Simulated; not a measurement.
# Single-point calculation of Ti

The run: single-point calculation of Ti (slab, 12 atoms in the cell). Method and program: DFT PBE+D3(BJ), scalar-relativistic, plane waves, PAW, no spin polarisation.

The structure derives from an entry of the Crystallography Open Database. It belongs to a series of runs on one base structure; here: the slab at its places in the relaxed adsorbed structure. Figures and captions count atoms from 1; the log counts them from 0 in places.

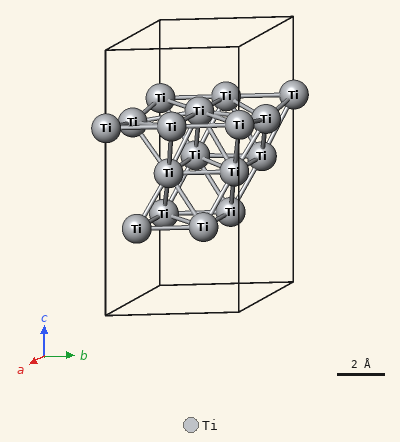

The structure (ball-and-stick view of the cell of the calculation, with the vacuum cut short, seen slightly off an axis). An atom can appear more than once, as a periodic image.

## Summary

| quantity | value |
| --- | --- |
| outcome | converged |
| electrons treated | 144 |
| free energy | −29993.4488 eV |
| work function, top face | 4.40 eV |
| work function, bottom face | 4.58 eV |
| Fermi energy | 1.435 eV |
| gap on the k-point mesh | none (metallic) |
| work function (upper face) | 4.40 eV |
| largest force (length of the vector) | 0.912 eV/Å |
| hardware | 4 threads of Arm Neoverse V1, 24 GiB of memory available, shared host |
| wall time | 14 s (CPU time 55 s) |
| peak memory | 1.4 GiB |

## Input file
```yaml
crystal:
  lattice:
    - [5.7102790045, 0.0, 0.0]
    - [-2.8551395022, 4.9452466806, 0.0]
    - [0.0, 0.0, 22.6624232833]
  atoms:
    - { symbol: Ti, position: [0.3333333333, 0.1666666667, 0.3530072623] }
    - { symbol: Ti, position: [0.3333333333, 0.6666666667, 0.3530072623] }
    - { symbol: Ti, position: [0.8333333333, 0.1666666667, 0.3530072623] }
    - { symbol: Ti, position: [0.8333333333, 0.6666666667, 0.3530072623] }
    - { symbol: Ti, position: [0.6692499762, 0.3386379547, 0.4497844681] }
    - { symbol: Ti, position: [0.6693585464, 0.8309466908, 0.4497389813] }
    - { symbol: Ti, position: [0.1666766382, 0.3335895526, 0.4551989918] }
    - { symbol: Ti, position: [0.1616412081, 0.8309994459, 0.4497794458] }
    - { symbol: Ti, position: [0.0027520452, 0.4974828636, 0.5588746073] }
    - { symbol: Ti, position: [0.0026436406, 0.0059276222, 0.5588402058] }
    - { symbol: Ti, position: [0.4943063263, 0.4976205452, 0.5588547149] }
    - { symbol: Ti, position: [0.5001091381, 0.0001417621, 0.5407659108] }
basis:
  ecutwfc: 420
kpoints:
  mp_grid: { grid: [4, 4, 1] }
hamiltonian:
  xc: pbe
  dispersion: d3bj
scf:
  occupations: { method: gaussian, width: 0.1 }
output:
  forces: true
  eigenvalues: true
  write_density: true
  volumetric_format: npy
efield:
  axis: 3
  dipole_correction: true
  ramp_width: 0.04
```

Run as:
```bash
dft run input.yaml --threads 4 --pin off --max-ram 10240MiB --backend cpu --events-out ev --progress --plain --runs-dir out
```

## What the program printed
```
Engine: dft, aarch64-unknown-linux-gnu
Pseudopotentials: kind: paw
Pseudopotential: Ti, paw, valence charge 12, recommended cutoff 420 eV (normal), Ti.paw
Functional definition: PBE
  parameter kappa = 0.804
  parameter beta = 0.06672455060314922
  exchange = pbe_x(kappa = kappa, mu = beta*pi^2/3)
  correlation = pbe_c(beta = beta)
Crystal: 12 atoms, lattice volume = 639.958 Å³
Basis set: ecut = 420 eV, 12639 PW (Γ), exchange–correlation on 80×80×320 points (8 copies of the dense FFT grid, shifted against one another)
Bands: 87, of which v1, the nominal top of the filled ones, is band 72 counted from 1 (71 counted from 0)
Symmetry: 1 space group operations
Space group: P1 (ITA 1), of the structure as read, at distance tolerance 8.6e-5 Å
k-points: 10 of 16 (time reversal used)
Non-local potential: Ti, projectors of the file, l = 0: 3, l = 1: 2, l = 2: 3, l = 3: 1
PAW form: soft (Blöchl's): semilocal exchange-correlation on the pseudo side does not see the compensation charge
PAW one-centre angular grid: Ti, 590 points (default); XC on 64 Gauss nodes
Initial density: superposition of atomic densities (neutral atoms: chi_scale 0, normalization atom), corrected by the library's trained network
Initial wavefunctions: pseudopotential atomic-orbital guess
Functional: x = pbe(κ = 0.804, μ = 0.2195149727645171), c = pbe(β = 0.06672455060314922)
SCF iter   1: F=—  HF=-29993.466139 eV  |F-HF|=—  |Δ(HF+E_count)|=         —  Δρ=5.50e-3  dr2=9.19e-1  ethr=1.77e-3  p=0.021 e·Å  D=6.06e-3 V/Å  ΔV_dip=-0.14 eV  dr2_dipole=2.46e-1  V_vac-E_F(+/−)=4.10/4.24 eV  ⟨swp⟩=9.2  Hψ=4021  notcnv=0
efield: sawtooth ramp at fractional position 0.9359 (placed from the atoms, in the widest stretch of the axis that holds none; the zero of the levels goes with the place), width 0.0400; the density the first Hamiltonian is built on has a dipole p = 0.021 e·Å; the dipole correction subtracts the counter field D = 6.06e-3 V/Å, which shifts the + side's vacuum level by -0.14 eV against the − side's; the planar-averaged density in the ramp window peaks in size at 2.2e-5 e/Å³
preconditioner: auto → LDOS  [metal: Δε(μ)=0.024 eV  Ē_g=2.115 eV  σ=0.100 eV  W_gap=0.13  n_scr=92 (ndim 8)  ℏωp=10.2 eV  f_vac=0.604  D(μ)=20.80/eV (n_scr^D=148)  β→1.0]
SCF iter   2: F=—  HF=-29993.458183 eV  |F-HF|=—  |Δ(HF+E_count)|=   7.96e-3  Δρ=3.33e-3  dr2=9.85e-2  ethr=6.39e-4  p=0.021 e·Å  D=5.84e-3 V/Å  ΔV_dip=-0.13 eV  dr2_dipole=3.62e-5  V_vac-E_F(+/−)=4.38/4.51 eV  ⟨swp⟩=2.3  Hψ=1226  notcnv=0  defer=16
SCF iter   3: F=—  HF=-29993.450026 eV  |F-HF|=—  |Δ(HF+E_count)|=   8.16e-3  Δρ=1.35e-3  dr2=2.25e-2  ethr=6.84e-5  p=0.024 e·Å  D=6.81e-3 V/Å  ΔV_dip=-0.15 eV  dr2_dipole=7.18e-5  V_vac-E_F(+/−)=4.37/4.52 eV  ⟨swp⟩=2.0  Hψ=1218  notcnv=0  defer=16
SCF iter   4: F=—  HF=-29993.448758 eV  |F-HF|=—  |Δ(HF+E_count)|=   1.27e-3  Δρ=3.15e-4  dr2=1.18e-3  ethr=1.57e-5  p=0.025 e·Å  D=7.12e-3 V/Å  ΔV_dip=-0.16 eV  dr2_dipole=5.69e-5  V_vac-E_F(+/−)=4.39/4.55 eV  ⟨swp⟩=2.5  Hψ=1071  notcnv=0  defer=16
SCF iter   5: F=—  HF=-29993.448810 eV  |F-HF|=—  |Δ(HF+E_count)|=   5.18e-5  Δρ=1.20e-4  dr2=1.77e-4  ethr=8.22e-7  p=0.026 e·Å  D=7.36e-3 V/Å  ΔV_dip=-0.17 eV  dr2_dipole=7.92e-6  V_vac-E_F(+/−)=4.39/4.56 eV  ⟨swp⟩=2.4  Hψ=1107  notcnv=0  defer=16
SCF iter   6: F=—  HF=-29993.448883 eV  |F-HF|=—  |Δ(HF+E_count)|=   7.31e-5  Δρ=5.75e-5  dr2=3.64e-5  ethr=1.23e-7  p=0.027 e·Å  D=7.64e-3 V/Å  ΔV_dip=-0.17 eV  dr2_dipole=3.05e-7  V_vac-E_F(+/−)=4.40/4.57 eV  ⟨swp⟩=2.0  Hψ=1119  notcnv=0  defer=16
SCF iter   7: F=—  HF=-29993.448785 eV  |F-HF|=—  |Δ(HF+E_count)|=   9.76e-5  Δρ=1.95e-5  dr2=4.28e-6  ethr=2.53e-8  p=0.027 e·Å  D=7.74e-3 V/Å  ΔV_dip=-0.18 eV  dr2_dipole=3.73e-7  V_vac-E_F(+/−)=4.40/4.58 eV  ⟨swp⟩=2.0  Hψ=1114  notcnv=0  defer=7
SCF iter   8: F=—  HF=-29993.448788 eV  |F-HF|=—  |Δ(HF+E_count)|=   2.60e-6  Δρ=7.17e-6  dr2=5.94e-7  ethr=2.97e-9  p=0.027 e·Å  D=7.78e-3 V/Å  ΔV_dip=-0.18 eV  dr2_dipole=9.70e-12  V_vac-E_F(+/−)=4.40/4.58 eV  ⟨swp⟩=2.6  Hψ=1109  notcnv=0  defer=7
SCF iter   9: F=-29993.448788 eV  HF=-29993.448788 eV  |F-HF|=9.45e-8  |Δ(HF+E_count)|=   4.82e-7  Δρ=2.16e-6  dr2=4.01e-8  ethr=6.94e-11  p=0.028 e·Å  D=7.79e-3 V/Å  ΔV_dip=-0.18 eV  dr2_dipole=5.53e-10  V_vac-E_F(+/−)=4.40/4.58 eV  ⟨swp⟩=16.3  Hψ=3740  notcnv=0
SCF 1 converged in 9 iterations: F = -29993.448788 eV  dr2 = 4.01e-8
  greatest PAW one-centre occupation: 0.999 electrons in one spin orbital (limit 2), on the Ti atom at site 5 (counted from 0), in its partial waves of l = 0
SCF converged after 9 iterations
Free energy (F): -29993.448788 eV
Harris-Foulkes:  -29993.448788 eV  (|F-HF|=9.45e-8)
Internal energy: -29993.340830 eV  (E = F + TS)
E sigma→0 (E₀):  -29993.394809 eV
Entropy (-TS):   -0.107959 eV (-8.997 meV/atom)
Fermi energy:    1.435194 eV
Dipole field:    D = 0.007773 V/Å  (p = 0.027491 e·Å, saw-weighted, corrected)
Work function:   Φ+ = 4.4031 eV   Φ− = 4.5793 eV
Levels:          The Fermi level and band energies are counted from a zero that moves with the ramp; work functions are not
--- Per-component energies (eV) ---
  E_band       = -3590.235833
  E_kinetic    = 3276.132264
  E_local      = -135438.237102  (includes V_loc(G=0)·N_el)
  E_nonlocal   = 107.403299
  E_hartree    = 65990.927690
  E_xc         = -1165.154011
  E_vxc        = -1457.218111  (∫ρ·V_xc dr)
  E_paw        = -12576.825106  (= ΣΔE_a)
  E_vpaw       = -2060.273602  (= ΣTr[D̂ρ^β])
  E_aug_tail   = 0.001438  (compensation charges beyond the density's cutoff)
  E_efield     = 0.000107  (sawtooth field / dipole correction)
  E_vefield    = 0.079327  (∫n·V_field dr)
  E_ewald      = 49817.528316
  E_disp       = -5.117726  (pairwise vdW)
  E_smearing   = -0.107959  (= −TS)
  E_closure    = 0.000000  (closes the sum)
  Σ components = -29993.448788   (vs F -29993.448788, Δ=0.00e0)
--- Forces (eV/Å), atoms counted from 1 ---
  atom   1  Ti    -0.07741196     0.04566204     0.12139594
  atom   2  Ti    -0.00125317    -0.08810165     0.11907946
  atom   3  Ti     0.07590855     0.04704558     0.11881424
  atom   4  Ti     0.00254069    -0.00072710    -0.47853450
  atom   5  Ti     0.00032806     0.06849266     0.15057112
  atom   6  Ti     0.05751254    -0.03506514     0.15150924
  atom   7  Ti     0.00071237    -0.00076119     0.13518414
  atom   8  Ti    -0.06020821    -0.03583251     0.14994220
  atom   9  Ti    -0.12276708     0.07123632    -0.45774490
  atom  10  Ti     0.00139734    -0.14517353    -0.46084609
  atom  11  Ti     0.12631084     0.07159323    -0.46081223
  atom  12  Ti    -0.00306850     0.00162790     0.91153256
  max |Σ_I F_I| component: 9.12e-5 eV/Å
--- Band table (eV; the first three rows and the last of 10) ---
  k-point 0: bands = ["-55.3874", "-55.3075", "-55.3037", "-55.3035", "-55.2031", "-55.2029", "-55.1790", "-55.0584", "-55.0068", "-54.9240", "-54.8990", "-54.8984", "-31.9455", "-31.8933", "-31.8933", "-31.8601", "-31.8325", "-31.8213", "-31.8212", "-31.7625", "-31.7338", "-31.7336", "-31.6658", "-31.5979", "-31.5975", "-31.4385", "-31.4357", "-31.4215", "-31.4214", "-31.3902", "-31.3880", "-31.3876", "-31.3711", "-31.3709", "-31.2985", "-31.2653", "-31.2652", "-31.2295", "-31.2295", "-31.2084", "-31.1120", "-31.1115", "-31.0549", "-31.0549", "-31.0464", "-31.0193", "-30.9340", "-30.9339", "-4.1990", "-2.8277", "-1.6095", "-1.1087", "-1.1087", "-1.0647", "-0.8858", "-0.8856", "-0.8807", "-0.4341", "-0.4338", "-0.4177", "-0.3009", "-0.1553", "-0.1550", "0.4582", "0.5849", "0.5852", "1.2443", "1.3597", "1.6267", "1.7591", "1.7598", "1.7850", "1.9739", "1.9751", "2.1985", "2.1987", "2.2335", "2.2337", "2.2385", "2.2518", "2.4631", "2.4648", "2.4761", "2.4930", "2.4931", "2.6389", "2.6393"]
  k-point 1: bands = ["-55.3762", "-55.3134", "-55.3038", "-55.2917", "-55.2157", "-55.2031", "-55.1825", "-55.0545", "-55.0042", "-54.9297", "-54.9014", "-54.8985", "-31.8924", "-31.8450", "-31.8316", "-31.8096", "-31.7966", "-31.7730", "-31.7574", "-31.7231", "-31.7090", "-31.7068", "-31.6562", "-31.6128", "-31.5991", "-31.4929", "-31.4827", "-31.4560", "-31.4457", "-31.4207", "-31.4057", "-31.3782", "-31.3693", "-31.3563", "-31.3386", "-31.3082", "-31.2767", "-31.2713", "-31.2504", "-31.1995", "-31.1335", "-31.1115", "-31.0842", "-31.0825", "-31.0385", "-31.0240", "-30.9893", "-30.9502", "-3.7468", "-2.3999", "-1.4016", "-1.2112", "-0.9697", "-0.8858", "-0.8689", "-0.6618", "-0.6587", "-0.2338", "-0.1038", "-0.0852", "-0.0403", "0.0536", "0.0593", "0.5539", "0.6491", "0.6524", "1.1139", "1.2674", "1.4501", "1.4956", "1.5862", "1.5958", "1.7064", "1.7953", "1.8303", "1.9645", "1.9813", "1.9853", "2.0379", "2.1657", "2.2504", "2.2840", "2.3565", "2.4248", "2.4479", "2.4594", "2.5649"]
  k-point 2: bands = ["-55.3585", "-55.3297", "-55.3038", "-55.2581", "-55.2480", "-55.2032", "-55.1843", "-55.0509", "-54.9997", "-54.9374", "-54.9033", "-54.8985", "-31.8301", "-31.7756", "-31.7704", "-31.7469", "-31.7338", "-31.7111", "-31.6783", "-31.6654", "-31.6621", "-31.6448", "-31.6303", "-31.6079", "-31.5772", "-31.5693", "-31.5577", "-31.5574", "-31.5310", "-31.5221", "-31.4514", "-31.3870", "-31.3845", "-31.3482", "-31.3163", "-31.3075", "-31.2894", "-31.2753", "-31.2348", "-31.2216", "-31.1991", "-31.1450", "-31.1329", "-31.0920", "-31.0656", "-31.0167", "-30.9955", "-30.9760", "-2.5888", "-2.5750", "-1.4340", "-1.3972", "-0.6194", "-0.5852", "-0.4526", "-0.3492", "-0.3257", "-0.2929", "0.3096", "0.3128", "0.4396", "0.4685", "0.5052", "0.6329", "0.7775", "0.8743", "0.9233", "0.9805", "0.9993", "1.0472", "1.1712", "1.2194", "1.2397", "1.2958", "1.4432", "1.4511", "1.4933", "1.6054", "1.6929", "1.7515", "1.9169", "2.1288", "2.1310", "2.3091", "2.3633", "2.4502", "2.6142"]
  k-point 9: bands = ["-55.3584", "-55.3301", "-55.3036", "-55.2580", "-55.2481", "-55.2030", "-55.1844", "-55.0509", "-54.9996", "-54.9376", "-54.9028", "-54.8990", "-31.8300", "-31.7757", "-31.7704", "-31.7468", "-31.7340", "-31.7112", "-31.6788", "-31.6654", "-31.6620", "-31.6448", "-31.6304", "-31.6076", "-31.5769", "-31.5692", "-31.5575", "-31.5573", "-31.5311", "-31.5218", "-31.4515", "-31.3870", "-31.3845", "-31.3475", "-31.3165", "-31.3074", "-31.2896", "-31.2756", "-31.2347", "-31.2219", "-31.1994", "-31.1457", "-31.1325", "-31.0923", "-31.0655", "-31.0160", "-30.9954", "-30.9762", "-2.5887", "-2.5751", "-1.4339", "-1.3974", "-0.6193", "-0.5851", "-0.4525", "-0.3489", "-0.3252", "-0.2938", "0.3106", "0.3126", "0.4394", "0.4678", "0.5052", "0.6321", "0.7781", "0.8742", "0.9238", "0.9795", "0.9992", "1.0473", "1.1714", "1.2202", "1.2385", "1.2959", "1.4429", "1.4514", "1.4926", "1.6066", "1.6923", "1.7568", "1.9153", "2.1286", "2.1301", "2.3110", "2.3626", "2.4500", "2.6137"]
```

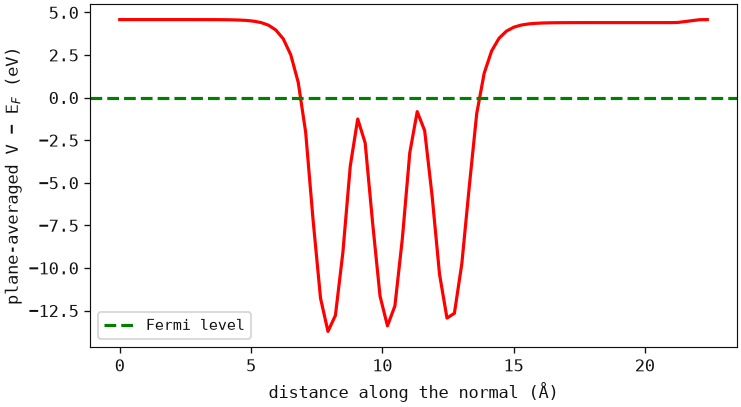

Plane average of the electrostatic potential energy of an electron across the cell, from the Fermi level. The vacuum level lies 4.40 eV above the Fermi level on the upper side and 4.58 eV on the lower.

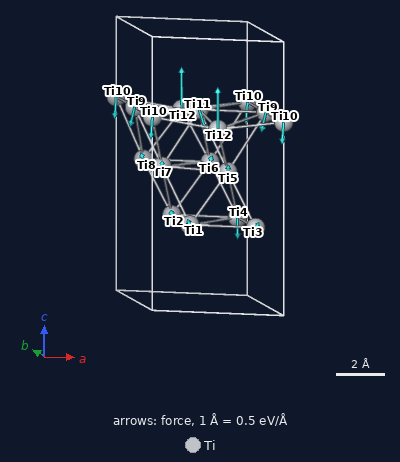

Forces on the atoms as teal arrows (ball-and-stick view of the cell of the calculation, with the vacuum cut short, seen slightly off an axis; atoms are numbered from 1 in the order of the input). The largest act on Ti12 (0.91 eV/Å); Ti4, Ti9, Ti10, Ti11 (0.48 eV/Å). The geometry is not a stationary point of this energy.

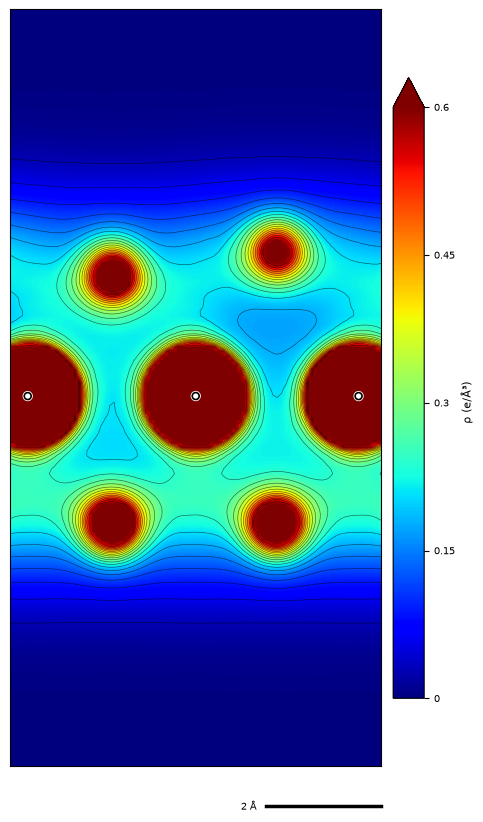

Valence charge density (pseudo) on the (100) plane of the calculation cell, a cut from vacuum to vacuum. Circles mark the nuclei in the plane (Ti). Atoms in the plane: Ti. Ti–Ti (2.81 Å): the density is about 0.21 e/Å³ at the midpoint. Ti–Ti (2.90 Å): ρ at the midpoint is about 0.21 e/Å³. The density dies away to nearly zero in the vacuum. The fields are those of the smooth PAW valence density.

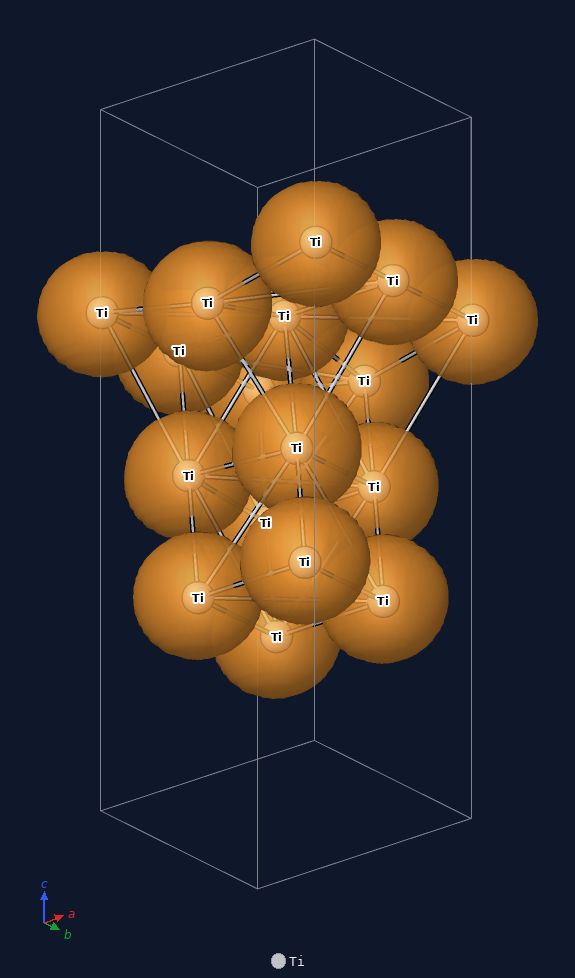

Isosurface of the valence electron density at 0.4 e/Å³ (orange), seen at an oblique angle. Sticks mark near contacts. At this value the density breaks into separate islands; it holds about 75 % of the electrons treated as valence (semicore included). It is pinched off along the Ti–Ti (2.66 Å), Ti–Ti (2.73 Å), Ti–Ti (2.81 Å) and Ti–Ti (2.85 Å) contacts. On the grid the lowest density along these lines, outside the cores, is 0.25 e/Å³ (Ti–Ti, 2.66 Å), 0.25 e/Å³ (Ti–Ti, 2.73 Å), 0.22 e/Å³ (Ti–Ti, 2.81 Å) and 0.21 e/Å³ (Ti–Ti, 2.85 Å).
